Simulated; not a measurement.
# AlCO (quartet): PBE, BLYP, r2SCAN, B97M-V, PBE0, B3LYP over vertical spin and charge gaps, def2-QZVPP

Aim: run AlCO (quartet) with these functionals over vertical spin and charge gaps, and hold them against the top wave-function level at the same points.

Computed with an electronic-structure code, Gaussian basis. Level: def2-QZVPP, all electrons in the functionals.

The runs, in order: PBE, BLYP, r2SCAN, B97M-V, PBE0, B3LYP, at charge 0, quartet; charge 0, doublet; charge 0, sextet; charge 1, triplet; charge 1, quintet.

3 further runs of the same task are left out: 1 that didn't finish, 2 set aside as unsound or not needed.

### 1 The system

The geometry is a PBE0/def2-TZVP stationary point (not a proven minimum).

3 atoms, charge 0, spin multiplicity 4.

Atoms are counted from 1 here; the program's logs count them from 0.

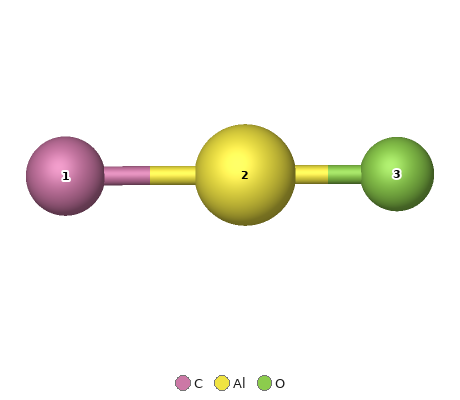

The geometry (carbon pink, aluminium yellow, oxygen green); atoms are numbered from 1 in the order of the file.

No dispersion term is added; B97M-V holds VV10 nonlocal correlation. B3LYP takes the VWN-RPA correlation.

The geometry shown and the zero of energy belong to the point charge 0, quartet. The yardstick, UCCSD(T), and other wave-function levels (R restricted, U unrestricted, valence and pair active spaces) come from earlier runs.

### 2 PBE, charge 0, quartet

The input, in.yaml:

```yaml
crystal:
  periodic: [false, false, false]
  atoms:
    - {symbol: C, position_ang: [0.000000, 0.000000, 1.794300]}
    - {symbol: Al, position_ang: [0.000000, 0.000000, -0.098300]}
    - {symbol: O, position_ang: [0.000000, 0.000000, -1.696000]}
basis:
  gaussian: {orbitals: "def2-QZVPP.json"}
magnetization: {spin_polarized: true, initial_magnetization: 3}
hamiltonian: {xc: {name: PBE}}
output: {orbitals: {seedname: orbitals}}
```

On the command line:

```sh
dft run in.yaml --threads 1 --pin off --events-out ev --progress --plain --max-ram 2393MiB
```

Log, shortened:

```text
Functional definition: PBE
  name "PBE"
  cite "Perdew, Burke & Ernzerhof, Phys. Rev. Lett. 77, 3865 (1996) doi:10.1103/PhysRevLett.77.3865"
  parent pbe
[...]
691 factors; their error is unknown
[...]
mean field -9669.79504257 eV, -355.3584133921 hartree, gradient 1.3e-5 eV, S^2 3.757233; 3 other end points of the search recorded, 0 dependent functions left out
reference -9669.79508722 eV, -355.3584150328 hartree; 15, 12 occupied and 169, 172 virtual orbitals, 691 factors
Total energy: -9669.79508722 eV, -355.3584150328 hartree
```

Wall time 4.1 s (1 thread of Intel Xeon 6975P-C, shared host); peak memory 0.32 GiB.

From the report: ⟨S²⟩ of the determinant 3.757 (pure quartet: 3.75).

### 3 PBE, charge 0, doublet

in.yaml: that of step 2 with these lines changed.

```diff
@@ -8,3 +8,3 @@
   gaussian: {orbitals: "def2-QZVPP.json"}
-magnetization: {spin_polarized: true, initial_magnetization: 3}
+magnetization: {spin_polarized: true, initial_magnetization: 1}
 hamiltonian: {xc: {name: PBE}}
```

The command is unchanged.

Log, shortened:

```text
Functional definition: PBE
  name "PBE"
  cite "Perdew, Burke & Ernzerhof, Phys. Rev. Lett. 77, 3865 (1996) doi:10.1103/PhysRevLett.77.3865"
  parent pbe
[...]
691 factors; their error is unknown
[...]
mean field -9669.40000687 eV, -355.3438960979 hartree, gradient 1.6e-5 eV, S^2 1.508960; 16 other end points of the search recorded, 0 dependent functions left out
reference -9669.40005123 eV, -355.3438977279 hartree; 14, 13 occupied and 170, 171 virtual orbitals, 691 factors
Total energy: -9669.40005123 eV, -355.3438977279 hartree
```

It took 24 s on 1 thread of Intel Xeon 6975P-C, shared host; peak memory 0.43 GiB.

From the report: ⟨S²⟩ of the determinant 1.509 (pure doublet: 0.75). The determinant is far from a pure spin state, so its energy mixes those of several spin states (harmless only where they are near-degenerate, as at dissociation).

From charge 0, quartet: +38.1 kJ/mol.

### 4 PBE, charge 0, sextet

in.yaml: that of step 3 with these lines changed.

```diff
@@ -8,3 +8,3 @@
   gaussian: {orbitals: "def2-QZVPP.json"}
-magnetization: {spin_polarized: true, initial_magnetization: 1}
+magnetization: {spin_polarized: true, initial_magnetization: 5}
 hamiltonian: {xc: {name: PBE}}
```

Launched as before.

Log, shortened:

```text
Functional definition: PBE
  name "PBE"
  cite "Perdew, Burke & Ernzerhof, Phys. Rev. Lett. 77, 3865 (1996) doi:10.1103/PhysRevLett.77.3865"
  parent pbe
[...]
691 factors; their error is unknown
[...]
mean field -9665.98635786 eV, -355.2184468103 hartree, gradient 4.1e-6 eV, S^2 8.753319; 5 other end points of the search recorded, 0 dependent functions left out
reference -9665.98640212 eV, -355.2184484370 hartree; 16, 11 occupied and 168, 173 virtual orbitals, 691 factors
Total energy: -9665.98640212 eV, -355.2184484370 hartree
```

It took 6.5 s on 1 thread of Intel Xeon 6975P-C, shared host; peak memory 0.36 GiB.

From the report: ⟨S²⟩ of the determinant 8.753 (pure sextet: 8.75).

From charge 0, quartet: +367.5 kJ/mol.

### 5 PBE, charge 1, triplet

in.yaml: that of step 4 with these lines changed.

```diff
@@ -8,3 +8,4 @@
   gaussian: {orbitals: "def2-QZVPP.json"}
-magnetization: {spin_polarized: true, initial_magnetization: 5}
+total_charge: 1
+magnetization: {spin_polarized: true, initial_magnetization: 2}
 hamiltonian: {xc: {name: PBE}}
```

The command is unchanged.

Log, shortened:

```text
Functional definition: PBE
  name "PBE"
  cite "Perdew, Burke & Ernzerhof, Phys. Rev. Lett. 77, 3865 (1996) doi:10.1103/PhysRevLett.77.3865"
  parent pbe
[...]
691 factors; their error is unknown
[...]
mean field -9659.64654006 eV, -354.9854628037 hartree, gradient 2.7e-5 eV, S^2 2.712972; 11 other end points of the search recorded, 0 dependent functions left out
reference -9659.64658108 eV, -354.9854643111 hartree; 14, 12 occupied and 170, 172 virtual orbitals, 691 factors
Total energy: -9659.64658108 eV, -354.9854643111 hartree
```

Wall time 16 s (1 thread of Intel Xeon 6975P-C, shared host); peak memory 0.41 GiB.

From the report: ⟨S²⟩ of the determinant 2.713 (pure triplet: 2.00). The determinant is far from a pure spin state, so its energy mixes those of several spin states (harmless only where they are near-degenerate, as at dissociation).

From charge 0, quartet: +979.2 kJ/mol.

### 6 PBE, charge 1, quintet

in.yaml: that of step 5 with these lines changed.

```diff
@@ -9,3 +9,3 @@
 total_charge: 1
-magnetization: {spin_polarized: true, initial_magnetization: 2}
+magnetization: {spin_polarized: true, initial_magnetization: 4}
 hamiltonian: {xc: {name: PBE}}
```

The command is unchanged.

Log, shortened:

```text
Functional definition: PBE
  name "PBE"
  cite "Perdew, Burke & Ernzerhof, Phys. Rev. Lett. 77, 3865 (1996) doi:10.1103/PhysRevLett.77.3865"
  parent pbe
[...]
691 factors; their error is unknown
[...]
mean field -9659.35968510 eV, -354.9749210782 hartree, gradient 2.9e-5 eV, S^2 6.003376; 5 other end points of the search recorded, 0 dependent functions left out
reference -9659.35972620 eV, -354.9749225885 hartree; 15, 11 occupied and 169, 173 virtual orbitals, 691 factors
Total energy: -9659.35972620 eV, -354.9749225885 hartree
```

Wall time 6.5 s (1 thread of Intel Xeon 6975P-C, shared host); peak memory 0.32 GiB.

From the report: ⟨S²⟩ of the determinant 6.003 (pure quintet: 6.00).

From charge 0, quartet: +1006.9 kJ/mol.

### 7 BLYP, charge 0, quartet

in.yaml: that of step 6 with these lines changed.

```diff
@@ -8,5 +8,3 @@
   gaussian: {orbitals: "def2-QZVPP.json"}
-total_charge: 1
-magnetization: {spin_polarized: true, initial_magnetization: 4}
-hamiltonian: {xc: {name: PBE}}
-output: {orbitals: {seedname: orbitals}}
+magnetization: {spin_polarized: true, initial_magnetization: 3}
+hamiltonian: {xc: {name: BLYP}}
```

The command is unchanged.

Log, shortened:

```text
Functional definition: BLYP
  name "BLYP"
  cite "Becke, Phys. Rev. A 38, 3098 (1988) doi:10.1103/PhysRevA.38.3098"
  cite "Lee, Yang & Parr, Phys. Rev. B 37, 785 (1988) doi:10.1103/PhysRevB.37.785"
[...]
691 factors; their error is unknown
[...]
mean field -9676.78681089 eV, -355.6153561384 hartree, gradient 3.6e-5 eV, S^2 3.759026; 4 other end points of the search recorded, 0 dependent functions left out
reference -9676.78710081 eV, -355.6153667928 hartree; 15, 12 occupied and 169, 172 virtual orbitals, 691 factors
Total energy: -9676.78710081 eV, -355.6153667928 hartree
```

Wall time 4.9 s (1 thread of Intel Xeon 6975P-C, shared host); peak memory 0.31 GiB.

From the report: ⟨S²⟩ of the determinant 3.759 (pure quartet: 3.75).

### 8 BLYP, charge 0, doublet

in.yaml: that of step 7 with these lines changed.

```diff
@@ -8,3 +8,3 @@
   gaussian: {orbitals: "def2-QZVPP.json"}
-magnetization: {spin_polarized: true, initial_magnetization: 3}
+magnetization: {spin_polarized: true, initial_magnetization: 1}
 hamiltonian: {xc: {name: BLYP}}
```

The command is unchanged.

Log, shortened:

```text
Functional definition: BLYP
  name "BLYP"
  cite "Becke, Phys. Rev. A 38, 3098 (1988) doi:10.1103/PhysRevA.38.3098"
  cite "Lee, Yang & Parr, Phys. Rev. B 37, 785 (1988) doi:10.1103/PhysRevB.37.785"
[...]
691 factors; their error is unknown
[...]
mean field -9676.54107460 eV, -355.6063254963 hartree, gradient 1.9e-5 eV, S^2 1.452719; 12 other end points of the search recorded, 0 dependent functions left out
reference -9676.54136788 eV, -355.6063362744 hartree; 14, 13 occupied and 170, 171 virtual orbitals, 691 factors
Total energy: -9676.54136788 eV, -355.6063362744 hartree
```

Wall time 21 s (1 thread of Intel Xeon 6975P-C, shared host); peak memory 0.41 GiB.

From the report: ⟨S²⟩ of the determinant 1.453 (pure doublet: 0.75). The determinant is far from a pure spin state, so its energy mixes those of several spin states (harmless only where they are near-degenerate, as at dissociation).

From charge 0, quartet: +23.7 kJ/mol.

### 9 BLYP, charge 0, sextet

in.yaml: that of step 8 with these lines changed.

```diff
@@ -8,3 +8,3 @@
   gaussian: {orbitals: "def2-QZVPP.json"}
-magnetization: {spin_polarized: true, initial_magnetization: 1}
+magnetization: {spin_polarized: true, initial_magnetization: 5}
 hamiltonian: {xc: {name: BLYP}}
```

Launched as before.

Log, shortened:

```text
Functional definition: BLYP
  name "BLYP"
  cite "Becke, Phys. Rev. A 38, 3098 (1988) doi:10.1103/PhysRevA.38.3098"
  cite "Lee, Yang & Parr, Phys. Rev. B 37, 785 (1988) doi:10.1103/PhysRevB.37.785"
[...]
691 factors; their error is unknown
[...]
mean field -9672.85544430 eV, -355.4708810813 hartree, gradient 6.0e-5 eV, S^2 8.753869; 5 other end points of the search recorded, 0 dependent functions left out
reference -9672.85572593 eV, -355.4708914308 hartree; 16, 11 occupied and 168, 173 virtual orbitals, 691 factors
Total energy: -9672.85572593 eV, -355.4708914308 hartree
```

It took 7 s on 1 thread of Intel Xeon 6975P-C, shared host; peak memory 0.36 GiB.

From the report: ⟨S²⟩ of the determinant 8.754 (pure sextet: 8.75).

From charge 0, quartet: +379.3 kJ/mol.

### 10 BLYP, charge 1, triplet

in.yaml: that of step 9 with these lines changed.

```diff
@@ -8,3 +8,4 @@
   gaussian: {orbitals: "def2-QZVPP.json"}
-magnetization: {spin_polarized: true, initial_magnetization: 5}
+total_charge: 1
+magnetization: {spin_polarized: true, initial_magnetization: 2}
 hamiltonian: {xc: {name: BLYP}}
```

Same command.

Log, shortened:

```text
Functional definition: BLYP
  name "BLYP"
  cite "Becke, Phys. Rev. A 38, 3098 (1988) doi:10.1103/PhysRevA.38.3098"
  cite "Lee, Yang & Parr, Phys. Rev. B 37, 785 (1988) doi:10.1103/PhysRevB.37.785"
[...]
691 factors; their error is unknown
[...]
mean field -9666.75370266 eV, -355.2466462119 hartree, gradient 3.1e-5 eV, S^2 2.648545; 11 other end points of the search recorded, 0 dependent functions left out
reference -9666.75399278 eV, -355.2466568734 hartree; 14, 12 occupied and 170, 172 virtual orbitals, 691 factors
Total energy: -9666.75399278 eV, -355.2466568734 hartree
```

Run time: 20 s. Hardware: 1 thread of Intel Xeon 6975P-C, shared host; peak memory 0.39 GiB.

From the report: ⟨S²⟩ of the determinant 2.649 (pure triplet: 2.00). The determinant is far from a pure spin state, so its energy mixes those of several spin states (harmless only where they are near-degenerate, as at dissociation).

From charge 0, quartet: +968.0 kJ/mol.

### 11 BLYP, charge 1, quintet

in.yaml: that of step 10 with these lines changed.

```diff
@@ -9,3 +9,3 @@
 total_charge: 1
-magnetization: {spin_polarized: true, initial_magnetization: 2}
+magnetization: {spin_polarized: true, initial_magnetization: 4}
 hamiltonian: {xc: {name: BLYP}}
```

Launched as before.

Log, shortened:

```text
Functional definition: BLYP
  name "BLYP"
  cite "Becke, Phys. Rev. A 38, 3098 (1988) doi:10.1103/PhysRevA.38.3098"
  cite "Lee, Yang & Parr, Phys. Rev. B 37, 785 (1988) doi:10.1103/PhysRevB.37.785"
[...]
691 factors; their error is unknown
[...]
mean field -9666.37837246 eV, -355.2328530812 hartree, gradient 1.1e-5 eV, S^2 6.003956; 5 other end points of the search recorded, 0 dependent functions left out
reference -9666.37865818 eV, -355.2328635814 hartree; 15, 11 occupied and 169, 173 virtual orbitals, 691 factors
Total energy: -9666.37865818 eV, -355.2328635814 hartree
```

Wall time 7 s (1 thread of Intel Xeon 6975P-C, shared host); peak memory 0.32 GiB.

From the report: ⟨S²⟩ of the determinant 6.004 (pure quintet: 6.00).

From charge 0, quartet: +1004.3 kJ/mol.

### 12 r2SCAN, charge 0, quartet

in.yaml: that of step 11 with these lines changed.

```diff
@@ -8,4 +8,3 @@
   gaussian: {orbitals: "def2-QZVPP.json"}
-total_charge: 1
-magnetization: {spin_polarized: true, initial_magnetization: 4}
-hamiltonian: {xc: {name: BLYP}}
+magnetization: {spin_polarized: true, initial_magnetization: 3}
+hamiltonian: {xc: {name: r2SCAN}}
```

Same command.

Log, shortened:

```text
Functional definition: r2SCAN
  name "r2SCAN"
  cite "Furness, Kaplan, Ning, Perdew & Sun, J. Phys. Chem. Lett. 11, 8208 (2020) doi:10.1021/acs.jpclett.0c02405"
  cite "Furness, Kaplan, Ning, Perdew & Sun, J. Phys. Chem. Lett. 11, 9248 (2020) doi:10.1021/acs.jpclett.0c03077"
  parent r2scan
[...]
691 factors; their error is unknown
[...]
mean field -9674.72842477 eV, -355.5397118440 hartree, gradient 4.8e-5 eV, S^2 3.763881; 3 other end points of the search recorded, 0 dependent functions left out
reference -9674.72844370 eV, -355.5397125396 hartree; 15, 12 occupied and 169, 172 virtual orbitals, 691 factors
Total energy: -9674.72844370 eV, -355.5397125396 hartree
```

Run time: 9 s. Hardware: 1 thread of Intel Xeon 6975P-C, shared host; peak memory 0.36 GiB.

From the report: ⟨S²⟩ of the determinant 3.764 (pure quartet: 3.75).

### 13 r2SCAN, charge 0, doublet

in.yaml: that of step 12 with these lines changed.

```diff
@@ -8,3 +8,3 @@
   gaussian: {orbitals: "def2-QZVPP.json"}
-magnetization: {spin_polarized: true, initial_magnetization: 3}
+magnetization: {spin_polarized: true, initial_magnetization: 1}
 hamiltonian: {xc: {name: r2SCAN}}
```

Launched as before.

Log, shortened:

```text
Functional definition: r2SCAN
  name "r2SCAN"
  cite "Furness, Kaplan, Ning, Perdew & Sun, J. Phys. Chem. Lett. 11, 8208 (2020) doi:10.1021/acs.jpclett.0c02405"
  cite "Furness, Kaplan, Ning, Perdew & Sun, J. Phys. Chem. Lett. 11, 9248 (2020) doi:10.1021/acs.jpclett.0c03077"
  parent r2scan
[...]
691 factors; their error is unknown
[...]
mean field -9674.19718582 eV, -355.5201891726 hartree, gradient 1.9e-5 eV, S^2 1.614335; 18 other end points of the search recorded, 0 dependent functions left out
reference -9674.19720469 eV, -355.5201898659 hartree; 14, 13 occupied and 170, 171 virtual orbitals, 691 factors
Total energy: -9674.19720469 eV, -355.5201898659 hartree
```

It took 47 s on 1 thread of Intel Xeon 6975P-C, shared host; peak memory 0.47 GiB.

From the report: ⟨S²⟩ of the determinant 1.614 (pure doublet: 0.75). The determinant is far from a pure spin state, so its energy mixes those of several spin states (harmless only where they are near-degenerate, as at dissociation).

From charge 0, quartet: +51.3 kJ/mol.

### 14 r2SCAN, charge 0, sextet

in.yaml: that of step 13 with these lines changed.

```diff
@@ -8,3 +8,3 @@
   gaussian: {orbitals: "def2-QZVPP.json"}
-magnetization: {spin_polarized: true, initial_magnetization: 1}
+magnetization: {spin_polarized: true, initial_magnetization: 5}
 hamiltonian: {xc: {name: r2SCAN}}
```

The command is unchanged.

Log, shortened:

```text
Functional definition: r2SCAN
  name "r2SCAN"
  cite "Furness, Kaplan, Ning, Perdew & Sun, J. Phys. Chem. Lett. 11, 8208 (2020) doi:10.1021/acs.jpclett.0c02405"
  cite "Furness, Kaplan, Ning, Perdew & Sun, J. Phys. Chem. Lett. 11, 9248 (2020) doi:10.1021/acs.jpclett.0c03077"
  parent r2scan
[...]
691 factors; their error is unknown
[...]
mean field -9671.22157860 eV, -355.4108376242 hartree, gradient 2.0e-5 eV, S^2 8.757312; 1 other end points of the search recorded, 0 dependent functions left out
reference -9671.22159619 eV, -355.4108382704 hartree; 16, 11 occupied and 168, 173 virtual orbitals, 691 factors
Total energy: -9671.22159619 eV, -355.4108382704 hartree
```

Wall time 4.4 s (1 thread of Intel Xeon 6975P-C, shared host); peak memory 0.25 GiB.

From the report: ⟨S²⟩ of the determinant 8.757 (pure sextet: 8.75).

From charge 0, quartet: +338.4 kJ/mol.

### 15 r2SCAN, charge 1, triplet

in.yaml: that of step 14 with these lines changed.

```diff
@@ -8,3 +8,4 @@
   gaussian: {orbitals: "def2-QZVPP.json"}
-magnetization: {spin_polarized: true, initial_magnetization: 5}
+total_charge: 1
+magnetization: {spin_polarized: true, initial_magnetization: 2}
 hamiltonian: {xc: {name: r2SCAN}}
```

Same command.

Log, shortened:

```text
Functional definition: r2SCAN
  name "r2SCAN"
  cite "Furness, Kaplan, Ning, Perdew & Sun, J. Phys. Chem. Lett. 11, 8208 (2020) doi:10.1021/acs.jpclett.0c02405"
  cite "Furness, Kaplan, Ning, Perdew & Sun, J. Phys. Chem. Lett. 11, 9248 (2020) doi:10.1021/acs.jpclett.0c03077"
  parent r2scan
[...]
691 factors; their error is unknown
[...]
mean field -9664.74596353 eV, -355.1728631596 hartree, gradient 2.3e-5 eV, S^2 2.895141; 7 other end points of the search recorded, 0 dependent functions left out
reference -9664.74597692 eV, -355.1728636516 hartree; 14, 12 occupied and 170, 172 virtual orbitals, 691 factors
Total energy: -9664.74597692 eV, -355.1728636516 hartree
```

It took 28 s on 1 thread of Intel Xeon 6975P-C, shared host; peak memory 0.46 GiB.

From the report: ⟨S²⟩ of the determinant 2.895 (pure triplet: 2.00). The determinant is far from a pure spin state, so its energy mixes those of several spin states (harmless only where they are near-degenerate, as at dissociation).

From charge 0, quartet: +963.2 kJ/mol.

### 16 r2SCAN, charge 1, quintet

in.yaml: that of step 15 with these lines changed.

```diff
@@ -9,3 +9,3 @@
 total_charge: 1
-magnetization: {spin_polarized: true, initial_magnetization: 2}
+magnetization: {spin_polarized: true, initial_magnetization: 4}
 hamiltonian: {xc: {name: r2SCAN}}
```

The command is unchanged.

Log, shortened:

```text
Functional definition: r2SCAN
  name "r2SCAN"
  cite "Furness, Kaplan, Ning, Perdew & Sun, J. Phys. Chem. Lett. 11, 8208 (2020) doi:10.1021/acs.jpclett.0c02405"
  cite "Furness, Kaplan, Ning, Perdew & Sun, J. Phys. Chem. Lett. 11, 9248 (2020) doi:10.1021/acs.jpclett.0c03077"
  parent r2scan
[...]
691 factors; their error is unknown
[...]
mean field -9664.65320875 eV, -355.1694544845 hartree, gradient 2.7e-5 eV, S^2 6.005981; 1 other end points of the search recorded, 0 dependent functions left out
reference -9664.65322228 eV, -355.1694549815 hartree; 15, 11 occupied and 169, 173 virtual orbitals, 691 factors
Total energy: -9664.65322228 eV, -355.1694549815 hartree
```

Wall time 4.2 s (1 thread of Intel Xeon 6975P-C, shared host); peak memory 0.25 GiB.

From the report: ⟨S²⟩ of the determinant 6.006 (pure quintet: 6.00).

From charge 0, quartet: +972.1 kJ/mol.

### 17 B97M-V, charge 0, quartet

in.yaml: that of step 16 with these lines changed.

```diff
@@ -8,4 +8,3 @@
   gaussian: {orbitals: "def2-QZVPP.json"}
-total_charge: 1
-magnetization: {spin_polarized: true, initial_magnetization: 4}
-hamiltonian: {xc: {name: r2SCAN}}
+magnetization: {spin_polarized: true, initial_magnetization: 3}
+hamiltonian: {xc: {name: B97M-V}}
```

Same command.

Log, shortened:

```text
Functional definition: B97M-V
  name "B97M-V"
  cite "Mardirossian & Head-Gordon, J. Chem. Phys. 142, 074111 (2015) doi:10.1063/1.4907719"
  cite "Becke, J. Chem. Phys. 107, 8554 (1997) doi:10.1063/1.475007"
  cite "Vydrov & Van Voorhis, J. Chem. Phys. 133, 244103 (2010) doi:10.1063/1.3521275"
  # Of w^i u^j: cxij and so on, Table III.
[...]
  gx(w, u) = cx00 + cx01*u + cx02*u^2 + (cx10 + cx11*u)*w
[...]
  gos(w, u) = cos00 + cos01*u + cos03*u^3 + cos10*w + cos32*w^3*u^2
[...]
      + integral(e_c_pw_mod_opposite_spin*gos(b97_w_opposite, b97_u_opposite)) + vv10(b, c)
691 factors; their error is unknown
[...]
mean field -9674.63501181 eV, -355.5362789811 hartree, gradient 5.3e-5 eV, S^2 3.759409; 3 other end points of the search recorded, 0 dependent functions left out
reference -9674.63507775 eV, -355.5362814040 hartree; 15, 12 occupied and 169, 172 virtual orbitals, 691 factors
Total energy: -9674.63507775 eV, -355.5362814040 hartree
```

Wall time 11 s (1 thread of Intel Xeon 6975P-C, shared host); peak memory 0.42 GiB.

From the report: ⟨S²⟩ of the determinant 3.759 (pure quartet: 3.75).

### 18 B97M-V, charge 0, doublet

in.yaml: that of step 17 with these lines changed.

```diff
@@ -8,3 +8,3 @@
   gaussian: {orbitals: "def2-QZVPP.json"}
-magnetization: {spin_polarized: true, initial_magnetization: 3}
+magnetization: {spin_polarized: true, initial_magnetization: 1}
 hamiltonian: {xc: {name: B97M-V}}
```

Launched as before.

Log, shortened:

```text
Functional definition: B97M-V
  name "B97M-V"
  cite "Mardirossian & Head-Gordon, J. Chem. Phys. 142, 074111 (2015) doi:10.1063/1.4907719"
  cite "Becke, J. Chem. Phys. 107, 8554 (1997) doi:10.1063/1.475007"
  cite "Vydrov & Van Voorhis, J. Chem. Phys. 133, 244103 (2010) doi:10.1063/1.3521275"
  # Of w^i u^j: cxij and so on, Table III.
[...]
  gx(w, u) = cx00 + cx01*u + cx02*u^2 + (cx10 + cx11*u)*w
[...]
  gos(w, u) = cos00 + cos01*u + cos03*u^3 + cos10*w + cos32*w^3*u^2
[...]
      + integral(e_c_pw_mod_opposite_spin*gos(b97_w_opposite, b97_u_opposite)) + vv10(b, c)
691 factors; their error is unknown
[...]
mean field -9673.98669416 eV, -355.5124537466 hartree, gradient 2.4e-5 eV, S^2 1.403624; 15 other end points of the search recorded, 0 dependent functions left out
reference -9673.98675995 eV, -355.5124561644 hartree; 14, 13 occupied and 170, 171 virtual orbitals, 691 factors
Total energy: -9673.98675995 eV, -355.5124561644 hartree
```

Run time: 49 s. Hardware: 1 thread of Intel Xeon 6975P-C, shared host; peak memory 0.49 GiB.

From the report: ⟨S²⟩ of the determinant 1.404 (pure doublet: 0.75). The determinant is far from a pure spin state, so its energy mixes those of several spin states (harmless only where they are near-degenerate, as at dissociation).

From charge 0, quartet: +62.6 kJ/mol.

(Continued in part 2 of 2.)
